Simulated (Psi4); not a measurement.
# C3H4 (SMILES C#CC): TPSS/def2-SVPD

What is the vertical ionisation energy of C3H4 at TPSS/def2-SVPD? 

Program for the calculation: Psi4 1.11.

1 further run of the same task is left out (set aside as unsound or not needed).

**The experiment to reproduce.**

From NIST CCCBDB, for the gas: dipole moment 0.78 D.

The runs below are set against these values where they give the same quantity.

### 1 The structure to begin with

C3H4: 7 atoms, total charge 0, spin state singlet. As SMILES, `C#CC`. The shape is that of a PBE0-D4/def2-TZVP optimisation.

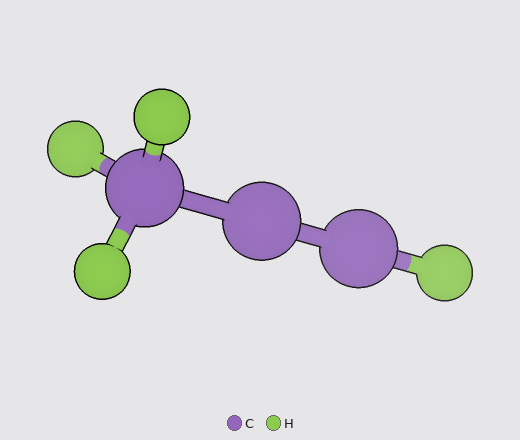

Viewed from a chosen angle; carbon purple, hydrogen green.

### 2 Energy and forces at TPSS/def2-SVPD

Contents of c3h4.xyz:

```xyz
7
C3H4
C     -1.347190    -0.669570    -0.791960
C     -0.396330    -0.196990    -0.233110
C      0.752130     0.373790     0.442180
H     -2.190260    -1.088470    -1.287720
H      1.261230     1.096880    -0.199350
H      0.449670     0.887820     1.357540
H      1.470770    -0.403460     0.712420
```

Contents of c3h4.py:

```python
import psi4

psi4.set_memory('2200 MB')
psi4.set_num_threads(1)
psi4.core.set_output_file('psi4.out', False)

with open('c3h4.xyz') as f:
    atoms = ''.join(f.readlines()[2:])
m = psi4.geometry('0 1\n' + atoms + 'symmetry c1')

options = {'basis': 'def2-SVPD', 'puream': True, 'e_convergence': 1e-09, 'd_convergence': 1e-08, 'scf_type': 'pk', 'dft_radial_points': 99, 'dft_spherical_points': 590}
psi4.set_options(options)

energy_value, wavefunction = psi4.gradient("TPSS", return_wfn=True)
print('gradient / Eh bohr^-1')
print(energy_value.np.round(6))
print(f'energy = {wavefunction.energy():.10f} Eh')
for k, v in sorted(psi4.core.scalar_variables().items()):
    print(f'{k:45s} {v:18.10f}')
```

The run is started by

```bash
$ python c3h4.py
```

psi4.out:

```text
[...]
  Running in c1 symmetry.
[...]
  Nuclear repulsion =   58.945343781628985
[...]
  Multiplicity = 1
[...]
  Nalpha       = 11
  Nbeta        = 11
[...]
    Number of basis functions: 92
[...]
   @RKS iter   1:  -116.27520157711572   -2.38039e-01   8.03183e-03 ADIIS/DIIS
[...]
   @RKS iter  11:  -116.59521417917946   -1.32161e-12   7.87571e-10 DIIS
[...]
    Orbital Energies [Eh]
    ---------------------
    Doubly Occupied:
       1A    -10.027245     2A     -9.999348     3A     -9.988483
       4A     -0.718718     5A     -0.641729     6A     -0.482446
       7A     -0.413608     8A     -0.395803     9A     -0.395802
      10A     -0.239799    11A     -0.239799
[...]
  @RKS Final Energy:  -116.59521417917946
   => Energetics <=
    Nuclear Repulsion Energy =             58.9453437816289849
    One-Electron Energy =                -271.8366204647985569
    Two-Electron Energy =                 114.0000496225085982
    DFT Exchange-Correlation Energy =     -17.7039871185184943
    Empirical Dispersion Energy =           0.0000000000000000
    VV10 Nonlocal Energy =                  0.0000000000000000
    Total Energy =                       -116.5952141791794645
[...]
 Multipole Moments:
 ------------------------------------------------------------------------------------
     Multipole            Electronic (a.u.)      Nuclear  (a.u.)        Total (a.u.)
 ------------------------------------------------------------------------------------
 L = 1.  Multiply by 2.5417464519 to convert [e a0] to [Debye]
 Dipole X            :         -1.7071168            1.9502263            0.2431096
 Dipole Y            :         -0.8484845            0.9693508            0.1208663
 Dipole Z            :         -1.0037135            1.1466301            0.1429165
 Magnitude           :                                                    0.3068160
[...]
  -Total Gradient:
     Atom            X                  Y                   Z
    ------   -----------------  -----------------  -----------------
       1        0.023515500929     0.011683782203     0.013831841480
       2       -0.022286520522    -0.011075765055    -0.013109861145
       3       -0.000477887270    -0.000238814422    -0.000274956228
       4        0.006167545256     0.003067244007     0.003622543494
       5       -0.003584015399    -0.004773792545     0.003882892720
       6        0.001585205931    -0.003443793254    -0.006031284695
       7       -0.004920172318     0.004780999741    -0.001921812068
[...]
```

The script printed:

```text
gradient / Eh bohr^-1
[[ 0.023516  0.011684  0.013832]
 [-0.022287 -0.011076 -0.01311 ]
 [-0.000478 -0.000239 -0.000275]
 [ 0.006168  0.003067  0.003623]
 [-0.003584 -0.004774  0.003883]
 [ 0.001585 -0.003444 -0.006031]
 [-0.00492   0.004781 -0.001922]]
energy = -116.5952141792 Eh
CURRENT ENERGY                                   -116.5952141792
CURRENT REFERENCE ENERGY                         -116.5952141792
DD SOLVATION ENERGY                                 0.0000000000
DFT FUNCTIONAL TOTAL ENERGY                      -116.5952141792
DFT TOTAL ENERGY                                 -116.5952141792
DFT VV10 ENERGY                                     0.0000000000
DFT XC ENERGY                                     -17.7039871185
GRID ELECTRONS ALPHA                               10.9999999779
GRID ELECTRONS BETA                                10.9999999779
GRID ELECTRONS TOTAL                               21.9999999559
NUCLEAR REPULSION ENERGY                           58.9453437816
ONE-ELECTRON ENERGY                              -271.8366204648
PCM POLARIZATION ENERGY                             0.0000000000
PE ENERGY                                           0.0000000000
SCF ITERATION ENERGY                             -116.5952141792
SCF ITERATIONS                                     11.0000000000
SCF TOTAL ENERGY                                 -116.5952141792
TWO-ELECTRON ENERGY                               114.0000496225
XC GRID RADIAL POINTS                              99.0000000000
XC GRID SPHERICAL POINTS                          590.0000000000
XC GRID TOTAL POINTS                           391603.0000000000
```

Run time: 45 s. Hardware: 1 thread of AMD EPYC 9R45 (Zen 5), shared host; peak memory 1.2 GiB.

### 3 The doublet cation

Contents of c3h4.json:

```json
{
 "schema_name": "qcschema_input",
 "schema_version": 1,
 "molecule": {
  "schema_name": "qcschema_molecule",
  "schema_version": 2,
  "symbols": ["C", "C", "C", "H", "H", "H", "H"],
  "geometry": [-2.54582014, -1.26530392, -1.4965875, -0.74895515, -0.37225715, -0.44051406, 1.42131971, 0.70636073, 0.8355991, -4.13899154, -2.05691019, -2.43343813, 2.38337928, 2.07280279, -0.3767169, 0.84975315, 1.67773665, 2.5653788, 2.77935249, -0.7624289, 1.34627869],
  "molecular_charge": 1,
  "molecular_multiplicity": 2,
  "fix_symmetry": "c1",
  "fix_com": true,
  "fix_orientation": true
 },
 "driver": "gradient",
 "model": {
  "method": "tpss",
  "basis": "def2-SVPD"
 },
 "keywords": {
  "reference": "uks",
  "puream": true,
  "e_convergence": 1e-09,
  "d_convergence": 1e-08,
  "scf_type": "pk",
  "dft_radial_points": 99,
  "dft_spherical_points": 590,
  "maxiter": 100,
  "scf_properties": ["WIBERG_LOWDIN_INDICES", "QUADRUPOLE", "LOWDIN_CHARGES"]
 }
}
```

The run is started by

```bash
$ psi4 --qcschema c3h4.json -n 1 --memory 2200MB
```

stdout:

```text
[...]
  Running in c1 symmetry.
[...]
  Nuclear repulsion =   58.945343807436494
[...]
  Multiplicity = 2
[...]
  Nalpha       = 11
  Nbeta        = 10
[...]
    Number of basis functions: 92
[...]
   @UKS iter   1:  -116.06597405237011   -2.88108e-02   5.89637e-03 ADIIS/DIIS
[...]
   @UKS iter  30:  -116.22047589960904   -1.85736e-11   4.05439e-09 DIIS
[...]
   @S^2 Observed:                7.524334152E-01
[...]
  @UKS Final Energy:  -116.22047589960904
   => Energetics <=
    Nuclear Repulsion Energy =             58.9453438074364939
    One-Electron Energy =                -265.4557535131448844
    Two-Electron Energy =                 107.6921869804393737
    DFT Exchange-Correlation Energy =     -17.4022531743400322
    Empirical Dispersion Energy =           0.0000000000000000
    VV10 Nonlocal Energy =                  0.0000000000000000
    Total Energy =                       -116.2204758996090419
[...]
 Multipole Moments:
 ------------------------------------------------------------------------------------
     Multipole            Electronic (a.u.)      Nuclear  (a.u.)        Total (a.u.)
 ------------------------------------------------------------------------------------
 L = 1.  Multiply by 2.5417464519 to convert [e a0] to [Debye]
 Dipole X            :          8.6678597           -9.3672401           -0.6993804
 Dipole Y            :          4.3366931           -4.6560017           -0.3193085
 Dipole Z            :          5.1431036           -5.5075123           -0.3644087
 Magnitude           :                                                    0.8508141
 L = 2.  Multiply by 1.3450342976 to convert [e a0^2] to [Debye ang]
 Quadrupole XX       :        -90.2617114           85.6323308           -4.6293806
 Quadrupole XY       :        -36.4131072           39.7844397            3.3713324
[...]
  -Total Gradient:
     Atom            X                  Y                   Z
    ------   -----------------  -----------------  -----------------
       1        0.081448654505     0.040320047377     0.047621316339
       2       -0.108654290626    -0.055644167493    -0.066601730888
       3        0.009098667761     0.018038522711     0.027735791481
       4        0.013235316332     0.006599466341     0.007811236880
       5        0.000667326251    -0.011242814241     0.004987050141
       6        0.006434509105    -0.007544055490    -0.013940550092
       7       -0.002230927108     0.009472748287    -0.007614099614
[...]
```

The result, in JSON:

```text
{
 "driver": "gradient",
 "model": {
  "method": "tpss",
  "basis": "def2-SVPD"
 },
 "success": true,
 "return_result": [0.08144865450506718, 0.04032004737731608, 0.047621316338821565, -0.10865429062627768, -0.055644167493248915, -0.06660173088804772, 0.009098667761429445, 0.01803852271055012, 0.027735791481485535, 0.013235316332367325, 0.006599466341268012, 0.007811236879975161, 0.0006673262506126654, -0.011242814241168658, 0.004987050141450455, 0.006434509104942712, -0.0075440554901794465, -0.013940550092035375, -0.002230927107632119, 0.009472748287366356, -0.007614099613627648],
 "properties": {
  "calcinfo_nbasis": 92,
  "calcinfo_nmo": 92,
  "calcinfo_nalpha": 11,
  "calcinfo_nbeta": 10,
  "calcinfo_natom": 7,
  "nuclear_repulsion_energy": 58.945343807436494,
  "return_energy": -116.22047589960904,
  "return_gradient": [0.08144865450506718, 0.04032004737731608, 0.047621316338821565, -0.10865429062627768, -0.055644167493248915, -0.06660173088804772, 0.009098667761429445, 0.01803852271055012, 0.027735791481485535, 0.013235316332367325, 0.006599466341268012, 0.007811236879975161, 0.0006673262506126654, -0.011242814241168658, 0.004987050141450455, 0.006434509104942712, -0.0075440554901794465, -0.013940550092035375, -0.002230927107632119, 0.009472748287366356, -0.007614099613627648],
  "scf_one_electron_energy": -265.4557535131449,
  "scf_two_electron_energy": 107.69218698043937,
  "scf_xc_energy": -17.402253174340032,
  "scf_dipole_moment": [-0.6993804386461395, -0.319308541575408, -0.3644087386419752],
  "scf_total_energy": -116.22047589960904,
  "scf_total_gradient": [0.08144865450506718, 0.04032004737731608, 0.047621316338821565, -0.10865429062627768, -0.055644167493248915, -0.06660173088804772, 0.009098667761429445, 0.01803852271055012, 0.027735791481485535, 0.013235316332367325, 0.006599466341268012, 0.007811236879975161, 0.0006673262506126654, -0.011242814241168658, 0.004987050141450455, 0.006434509104942712, -0.0075440554901794465, -0.013940550092035375, -0.002230927107632119, 0.009472748287366356, -0.007614099613627648],
  "scf_iterations": 30
 }
}
```

Wall time 2.9 min (1 thread of AMD EPYC 9R45 (Zen 5), shared host); peak memory 1.2 GiB.

### 4 Results

At TPSS/def2-SVPD:

| quantity | value |
| --- | --- |
| singlet C3H4: total energy | -116.59521 Eh |
| singlet C3H4: dipole moment | 0.78 D |
| singlet C3H4: HOMO energy | -6.53 eV |
| singlet C3H4: LUMO energy | 0.37 eV |
| singlet C3H4: HOMO–LUMO gap | 6.90 eV |
| singlet C3H4: largest force on an atom | 1.526 eV/Å |
| doublet cation: total energy | -116.22048 Eh |
| doublet cation: HOMO energy (highest over α and β) | -14.44 eV |
| doublet cation: LUMO energy (lowest over α and β) | -13.80 eV |
| doublet cation: ⟨S²⟩ | 0.752 |
| doublet cation: largest force on an atom | 7.151 eV/Å |
| vertical ionisation energy (to the doublet cation) | 10.197 eV |

In words: Removing an electron at fixed nuclei costs 10.20 eV (235 kcal/mol). The largest force (singlet C3H4) is 1.53 eV/Å: the shape isn't a stationary point for this species at this level. The negative HOMO energy of the first species, 6.53 eV, lies 3.67 eV below that difference. At TPSS/def2-SVPD: The measured dipole moment is 0.78 D (NIST CCCBDB); the computed value is within 0.01 D.
